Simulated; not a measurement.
# Direct or indirect: InP (F-43m)

```
CELL_PARAMETERS angstrom
0.00000 2.93050 2.93050
2.93050 0.00000 2.93050
2.93050 2.93050 0.00000
ATOMIC_POSITIONS crystal
In 0.00000 0.00000 0.00000
P 0.75000 0.75000 0.75000
```

Method: PBE, independent particles, without spin-orbit coupling, line width 0.1 eV (Gaussian). The band structure gives a fundamental gap of 0.71 eV. The spectrum of vertical transitions near the edge:

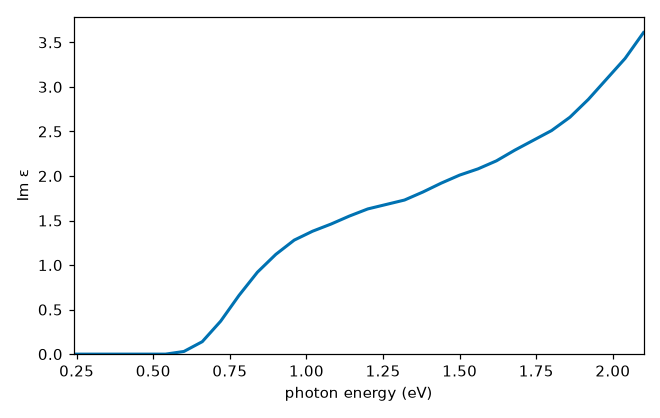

Problem. Is the gap direct or indirect, and about where do vertical transitions set in?

Solution. Direct: the band path has its least direct gap at the fundamental one, 0.71 eV, and the curves rise from there. Lines are broadened by 0.1 eV, which spreads the edge.

Wall times of the underlying runs (PBE, InP, 2 atoms, k-mesh 7×7×7, cutoff 420 eV), all on 4 threads of Intel Xeon at 2.50GHz (Skylake/Cascade Lake), shared host:

| run | dense mesh | wall time |
| --- | --- | --- |
| SCF and bands | – | 2.5 s |
| SCF and optical response | 8×8×8 | 9.9 s |

[Logs are printed without paths, hosts, clocks, repeated set-up lines and the standing remarks that a program may print on its own settings, such as how far it seeks lower states.]
